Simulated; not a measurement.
# Magnetic order in a calculation of LiFePO₄

LiFePO₄ in the orthorhombic space group Pnma. Collinear spins, PBEsol+U. Red arrows stand for moments up, blue ones for moments down; the arrows' direction in space is only a way to draw them. Other atoms are drawn small. Thin lines mark a cell that repeats in the calculation.

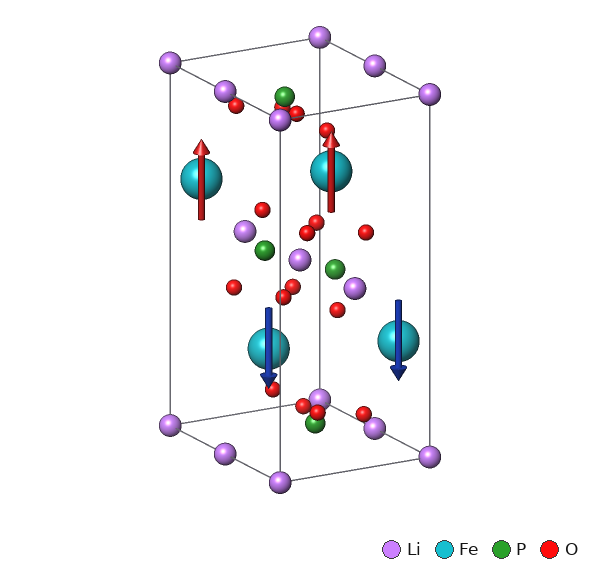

The Fe atoms carry 3.43 μB each, as the program attributes them to the atoms. Counted once each, as many moments point up as down, so the order is antiferromagnetic. Seen from any one Fe atom, all four Fe at 3.87 Å are parallel; both Fe at 4.69 Å are parallel; both Fe at 5.41 Å are antiparallel. Whether this order is the lowest in energy takes runs of other orders to tell.

Run time: 6 s on 1 × NVIDIA GB200 with 32 threads of Arm Neoverse V2, shared host (SCF, PBEsol+U, spin-polarised, LiFePO4, 28 atoms, k-mesh 4×6×8, cutoff 420 eV).
